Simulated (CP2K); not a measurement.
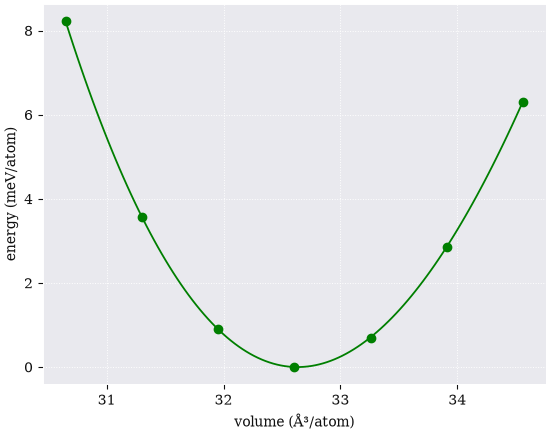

The plot gives the computed energy against volume for Na₂Te, space group Fm-3m (No. 225).

Structure:
```
CELL_PARAMETERS angstrom
5.17178 0.00000 0.00000
2.58589 4.47889 0.00000
2.58589 1.49296 4.22274
ATOMIC_POSITIONS crystal
Te 0.00000 0.00000 0.00000
Na 0.75000 0.75000 0.75000
Na 0.25000 0.25000 0.25000
```

Method: DFT in Gaussian orbitals with a plane-wave density, no spin polarisation; energies at scaled volumes of the given cell, shape and fractions fixed, counted from the fit's minimum, third-order Birch-Murnaghan fit (CP2K 2026.2). Level: PBEsol.

```
         setting                                                                                                                         value
          k mesh                                                                                                                         6×6×6
     occupations                                                                                                                   Fermi–Dirac
  smearing width                                                                                                                       0.05 eV
      potentials                                                                                                   GTH PBE with UZH TZVP basis
  density cutoff                                                                                                                      18370 eV
program settings  ngrids 4, basis sets Te TZVP-MOLOPT-PBE-GTH-q6, basis sets Na TZVP-MOLOPT-PBE-GTH-q9, cutoff ry 1350 Ry, rel cutoff ry 60 Ry
```

From this curve and the settings, what does the calculation give for the pressure at the same points?

The pressure falls from 1.40 GPa at volume 30.65 Å³/atom to −0.99 GPa at 34.56 Å³/atom, and changes sign near 32.64 Å³/atom.

| volume (Å³/atom) | pressure (GPa) |
| --- | --- |
| 30.65 | 1.40 |
| 31.30 | 0.89 |
| 31.95 | 0.43 |
| 32.60 | 0.02 |
| 33.26 | −0.36 |
| 33.91 | −0.69 |
| 34.56 | −0.99 |

The PBEsol equation of state behind this (3 atoms in its input) took 2.7 min on 2 threads of Arm Neoverse V2. The host was shared with other jobs.
